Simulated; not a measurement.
# YCoC: spin-wave dispersion

YCoC in the tetragonal space group P4/mmm; a = 3.568 Å and c = 3.619 Å. Magnons computed with PBEsol, from exchange couplings between the atomic moments.

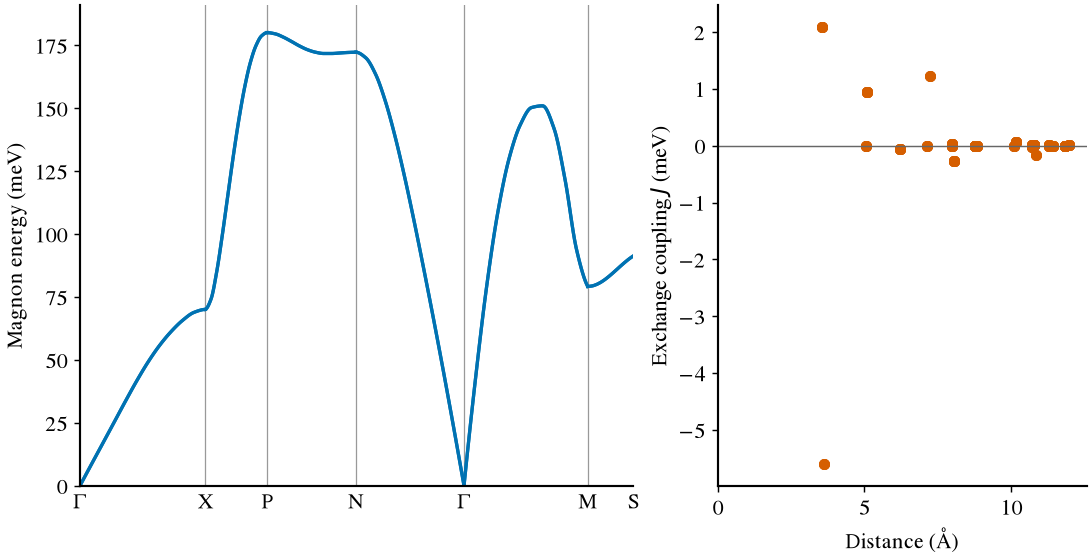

The order computed is antiferromagnetic, with moments of 0.48 μB on Co. Of the magnetic orders that were compared for this material it has the lowest energy; the real crystal may still order differently. Two branches, one for each magnetic atom of the cell and coinciding, reach up to 180.1 meV, at P. From Γ towards X the energy starts out roughly in proportion to the wavevector, as it should in an antiferromagnet. The right-hand panel shows the strongest couplings. The largest, −5.6 meV between Co atoms 3.62 Å apart, favours antiparallel moments. Energies are minus the sum of J e·e′ over all pairs, each counted twice, with unit vectors e. The path runs in the Brillouin zone of the magnetic cell, which is smaller than that of the crystal. Spin–orbit coupling, which would open a small gap at Γ, and the damping by electron–hole excitations are left out. In a metal that damping can wash out the upper part of the spectrum.

The run says nothing on whether this crystal structure is the stable one.

Measured cost: 5.9 min on 4 threads of AMD EPYC 9R45 (Zen 5), shared host (SCF, exchange couplings and bands, from a saved state, PBEsol, spin-polarised, YCoC, 6 atoms, k-mesh 6×12×12, cutoff 420 eV). The earlier runs whose files it reads are not counted.
